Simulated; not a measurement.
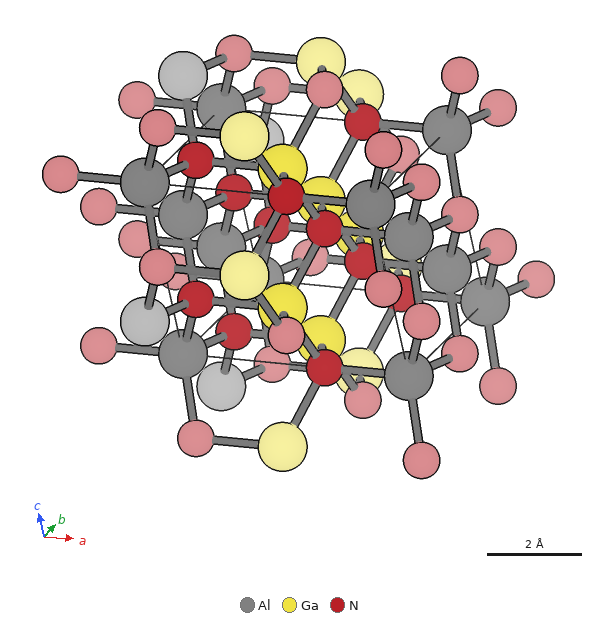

The structure as given in the input (ball-and-stick view of the cell of the calculation, seen slightly off an axis; neighbours outside the cell are drawn fainter). An atom can appear more than once, as a periodic image. Near neighbours in the periodic cell (some may lie outside the picture): Al has 4 N at 1.88 to 1.89 Å; Ga has 4 N at 1.92 to 1.94 Å; N has 3 Al at 1.89 Å and 1 Ga at 1.94 Å; N has 1 Al at 1.88 Å and 3 Ga at 1.92 Å.

**AlGaN₂: single-point calculation**

- system: AlGaN₂ (P3m1, 12 atoms in the cell)
- method: DFT LDA, scalar-relativistic, plane waves, PAW, no spin polarisation

The structure derives from a Materials Project entry. It belongs to a series of runs on one base structure; here: band edges sought over the zone.

### What the program printed
```
Engine: dft, x86_64-unknown-linux-gnu
Pseudopotentials: kind: paw
Pseudopotential: Al, paw, valence charge 3, recommended cutoff 420 eV (normal), Al.paw
Pseudopotential: Ga, paw, valence charge 13, recommended cutoff 420 eV (normal), Ga.paw
Pseudopotential: N, paw, valence charge 5, recommended cutoff 420 eV (normal), N.paw
Functional definition: SPW92
  exchange = slater_x
  correlation = pw_c
Crystal: 12 atoms, lattice volume = 127.722 Å³
Basis set: ecut = 420 eV, 2495 PW (Γ)
Bands: 51, of which v1, the nominal top of the filled ones, is band 39 counted from 1 (38 counted from 0)
Symmetry: 18 space group operations
Space group: P3m1 (ITA 156), of the structure as read, at distance tolerance 5.0e-5 Å
k-points: 131 of 1152 (time reversal used)
Non-local potential: Al, projectors of the file, l = 0: 2, l = 1: 2, l = 2: 1
Non-local potential: Ga, projectors of the file, l = 0: 2, l = 1: 2, l = 2: 3, l = 3: 1
Non-local potential: N, projectors of the file, l = 0: 2, l = 1: 2, l = 2: 1
PAW form: soft (Blöchl's): semilocal exchange-correlation on the pseudo side does not see the compensation charge
PAW frozen core: Al, regenerated for the run's functional, and the local potential with it (the file was generated under x = pbe(κ = 0.804, μ = 0.2195149727645171), c = pbe(β = 0.06672455060314922))
PAW frozen core: Ga, regenerated for the run's functional, and the local potential with it (the file was generated under x = pbe(κ = 0.804, μ = 0.2195149727645171), c = pbe(β = 0.06672455060314922))
PAW frozen core: N, regenerated for the run's functional, and the local potential with it (the file was generated under x = pbe(κ = 0.804, μ = 0.2195149727645171), c = pbe(β = 0.06672455060314922))
PAW one-centre angular grid: Al, 110 points (default); XC on 64 Gauss nodes
PAW one-centre angular grid: Ga, 590 points (default); XC on 64 Gauss nodes
PAW one-centre angular grid: N, 110 points (default); XC on 64 Gauss nodes
Initial density: read from a saved state, or passed on in memory by an earlier SCF of this step, an earlier step, the calling program or the single point that the run made first
Initial wavefunctions: pseudopotential atomic-orbital guess
Functional: x = slater, c = lda
iter 1 solved again at ethr=4.87e-8 eV; its pass at ethr=3.10e-3 eV (dr2=3.80e-5 eV) is discarded
SCF iter   1: F=—  HF=-14915.765685 eV  |F-HF|=—  |Δ(HF+E_count)|=         —  Δρ=8.43e-7  dr2=8.53e-10  ethr=4.87e-8  ⟨swp⟩=3.0  Hψ=45860  notcnv=0
eigensolver tolerance schedule: the retry pair's looser diagonalisation over-reported the residual by 44482.87 of it (diagonalisation noise at 2.32 of the residual, at the tolerance the schedule requests for it); recorded, not acted on — ethr = c·dr2/N_el stays at c = 1.0e-1
preconditioner: auto → Resta (q_TF=auto, 2.513 Å⁻¹)  ε∞=4.4  [insulator: Δε(μ)=3.087 eV  Ē_g=15.724 eV  σ=0.100 eV  W_gap=1.00  n_scr=28 (ndim 8)  ℏωp=29.0 eV  f_vac=0.000  D(μ)=0.00/eV (n_scr^D=0)  ε∞_Penn≈4.4]
SCF iter   2: F=-14915.765685 eV  HF=-14915.765685 eV  |F-HF|=3.46e-11  |Δ(HF+E_count)|=   5.29e-9  Δρ=6.27e-7  dr2=3.75e-10  ethr=1.09e-12  ⟨swp⟩=8.0  Hψ=22984  notcnv=0
SCF 1 converged in 2 iterations: F = -14915.765685 eV  dr2 = 3.75e-10
  greatest PAW one-centre occupation: 0.996 electrons in one spin orbital (limit 2), on the Ga atom at site 5 (counted from 0), in its partial waves of l = 2
NSCF: frozen V_eff on 34 k-points
NSCF: frozen V_eff on 34 k-points
NSCF: frozen V_eff on 34 k-points
NSCF: frozen V_eff on 17 k-points
NSCF: frozen V_eff on 3 k-points
NSCF: frozen V_eff on 3 k-points
NSCF: frozen V_eff on 3 k-points
NSCF: frozen V_eff on 3 k-points
NSCF: frozen V_eff on 3 k-points
NSCF: frozen V_eff on 3 k-points
SCF converged after 2 iterations
Free energy (F): -14915.765685 eV
Harris-Foulkes:  -14915.765685 eV  (|F-HF|=3.46e-11)
Internal energy: -14915.765685 eV  (E = F + TS)
E sigma→0 (E₀):  -14915.765685 eV
Fermi energy:    10.093091 eV
--- Per-component energies (eV) ---
  E_band       = 2.511465
  E_kinetic    = 1222.991001
  E_local      = -7640.114348  (includes V_loc(G=0)·N_el)
  E_nonlocal   = 1606.237438
  E_hartree    = 3469.115730
  E_xc         = -687.175082
  E_vxc        = -727.795104  (∫ρ·V_xc dr)
  E_paw        = -7791.557812  (= ΣΔE_a)
  E_vpaw       = -1397.038269  (= ΣTr[D̂ρ^β])
  E_aug_tail   = 0.000206  (compensation charges beyond the density's cutoff)
  E_ewald      = -5101.095672
  E_core_change = 5.832854  (= ΣΔE_core)
  E_smearing   = -0.000000  (= −TS)
  E_closure    = 0.000000  (closes the sum)
  Σ components = -14915.765685   (vs F -14915.765685, Δ=0.00e0)
--- Forces (eV/Å), atoms counted from 1 ---
  atom   1  Al    -0.00000000    -0.00000000     0.00009595
  atom   2  Al    -0.00000000     0.00000000     0.00009595
  atom   3  Al     0.00000000    -0.00000000     0.00009595
  atom   4  Ga    -0.00000000     0.00000000    -0.00011531
  atom   5  Ga    -0.00000000     0.00000000    -0.00011531
  atom   6  Ga    -0.00000000    -0.00000000    -0.00011531
  atom   7  N      0.00000000     0.00000000     0.00089432
  atom   8  N      0.00000000     0.00000000     0.00089432
  atom   9  N      0.00000000     0.00000000     0.00089432
  atom  10  N     -0.00000000    -0.00000000    -0.00086409
  atom  11  N     -0.00000000    -0.00000000    -0.00086409
  atom  12  N     -0.00000000     0.00000000    -0.00086409
  max |Σ_I F_I| component: 3.26e-5 eV/Å
--- Stress (GPa, compression-positive) ---
       -0.023830       0.000000       0.000000
        0.000000      -0.023830       0.000000
        0.000000       0.000000       0.044050
  P = ⅓ Tr σ = -0.0012 GPa (-0.012 kbar)
--- Band table (eV; the first three rows and the last of 131) ---
  k-point 0: bands = ["-7.1761", "-6.0616", "-6.0616", "-5.8782", "-5.2966", "-5.2966", "-4.7561", "-4.7561", "-4.6461", "-4.6461", "-4.5421", "-4.5421", "-4.4896", "-4.4896", "-4.4624", "-4.4624", "-3.5690", "-3.5690", "-3.5451", "-2.6610", "-2.6610", "1.7552", "3.2482", "3.2482", "3.2628", "3.2628", "4.4428", "4.4428", "5.5374", "5.5374", "5.8236", "5.8236", "5.8438", "5.8438", "7.4120", "7.4120", "8.4364", "8.5484", "8.5484", "11.6356", "13.4123", "13.4123", "14.1875", "16.8455", "16.8455", "16.9694", "16.9694", "17.3924", "17.3924", "18.3147", "19.0866"]
  k-point 1: bands = ["-7.1488", "-6.0672", "-6.0664", "-5.8699", "-5.3057", "-5.3038", "-4.7524", "-4.7510", "-4.6451", "-4.6446", "-4.5500", "-4.5469", "-4.4859", "-4.4823", "-4.4666", "-4.4627", "-3.5984", "-3.5883", "-3.5282", "-2.6792", "-2.6764", "1.7910", "3.0035", "3.0929", "3.4539", "3.5444", "4.4624", "4.4994", "5.2990", "5.3499", "5.9316", "5.9322", "6.0237", "6.0553", "7.2617", "7.3718", "8.3179", "8.4543", "8.5261", "11.8133", "13.4833", "13.4890", "14.3232", "16.6638", "16.7410", "16.8767", "16.8768", "17.3770", "17.4209", "18.2190", "18.9135"]
  k-point 2: bands = ["-7.0692", "-6.0857", "-6.0793", "-5.8461", "-5.3363", "-5.3212", "-4.7415", "-4.7346", "-4.6432", "-4.6397", "-4.5691", "-4.5538", "-4.4829", "-4.4781", "-4.4639", "-4.4632", "-3.6990", "-3.6279", "-3.4791", "-2.7307", "-2.7140", "1.8974", "2.7593", "3.0878", "3.5740", "3.8221", "4.5613", "4.7285", "4.9119", "5.1249", "6.1399", "6.1723", "6.3296", "6.4000", "6.8642", "7.2223", "7.8748", "8.3824", "8.4575", "12.2405", "13.6660", "13.7166", "14.6826", "16.1366", "16.4755", "16.5810", "16.6815", "17.3170", "17.5438", "17.9112", "18.5128"]
  k-point 130: bands = ["-6.1942", "-6.1942", "-6.1942", "-5.4249", "-5.4249", "-5.4249", "-4.6208", "-4.6208", "-4.6208", "-4.6187", "-4.6187", "-4.6187", "-4.4389", "-4.4389", "-4.4389", "-4.1935", "-4.1935", "-4.1935", "-3.5984", "-3.5984", "-3.5984", "3.0158", "3.0158", "3.0158", "3.5855", "3.5855", "3.5855", "6.4039", "6.4039", "6.4039", "6.8355", "6.8355", "6.8355", "6.8871", "6.8871", "6.8871", "7.1651", "7.1651", "7.1651", "13.7010", "13.7010", "13.7010", "14.0845", "14.0845", "14.0845", "16.6617", "16.6617", "16.6617", "17.7610", "17.7610", "17.7610"]
```

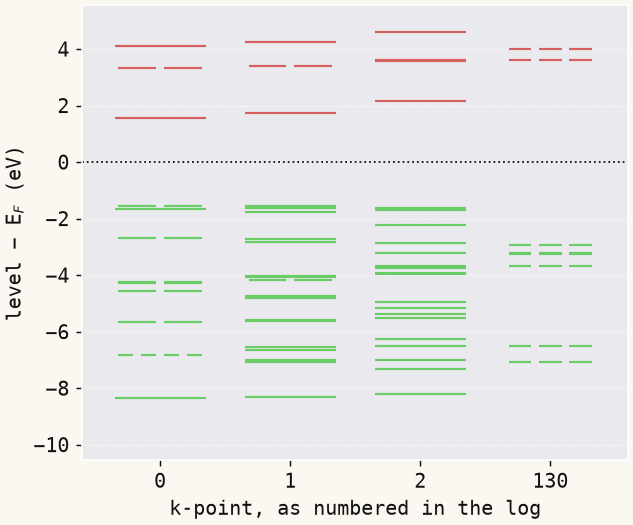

Kohn–Sham levels near the Fermi level (dotted) at the few k-points that the log prints; levels within 0.02 eV of each other stand side by side. Among these points the highest filled and lowest empty levels are 3.09 eV apart, which is the gap on the mesh.

The run was set up as follows.

### Input
```yaml
crystal:
  lattice:
    - [0.0, 0.0, 5.0520927008]
    - [4.6791030677, 2.7014814156, 0.0]
    - [-4.6791030676, 2.7014814157, 0.0]
  atoms:
    - { symbol: Al, position: [0.999515182, 0.6666666667, 0.3333333333] }
    - { symbol: Al, position: [0.999515182, 0.0, 0.0] }
    - { symbol: Al, position: [0.999515182, 0.3333333333, 0.6666666667] }
    - { symbol: Ga, position: [0.4972036924, 0.3333333333, 1.0] }
    - { symbol: Ga, position: [0.4972036924, 0.6666666667, 0.6666666667] }
    - { symbol: Ga, position: [0.4972036924, 0.0, 0.3333333333] }
    - { symbol: "N", position: [0.1128429986, 0.3333333333, 1.0] }
    - { symbol: "N", position: [0.1128429986, 0.6666666667, 0.6666666667] }
    - { symbol: "N", position: [0.1128429986, 0.0, 0.3333333333] }
    - { symbol: "N", position: [0.626838137, 0.6666666667, 0.3333333333] }
    - { symbol: "N", position: [0.626838137, 0.0, 0.0] }
    - { symbol: "N", position: [0.626838137, 0.3333333333, 0.6666666667] }
basis:
  ecutwfc: 420
kpoints:
  mp_grid: { grid: [8, 12, 12] }
  band_path: { path: [VBM, CBM], npoints: 2 }
hamiltonian:
  xc: lda
scf:
  occupations: { method: gaussian, width: 0.1 }
output:
  forces: true
  stress: true
  eigenvalues: true
checkpoint:
  read: start.run
  write: ck
  compress: false
  write_wavefunctions: false
  write_every: 100000
```

Launch command:
```bash
dft run input.yaml --threads 2 --pin off --max-ram 5120MiB --backend cpu --events-out ev --progress --plain --runs-dir out
```

### Results in brief

```csv
quantity,value
outcome,converged
space group (tolerance 0.01 Å),P3m1 (156)
electrons treated,78
free energy,−14915.7657 eV
Fermi energy,10.093 eV
gap on the k-point mesh,3.09 eV
gap on the band path,3.09 eV
pressure,0.00 GPa
largest force (length of the vector),0.001 eV/Å
hardware,"2 threads of AMD EPYC (Zen 3), 189 GiB of memory available, shared host"
wall time,2.2 min (CPU time 4.2 min)
peak memory,0.83 GiB
```
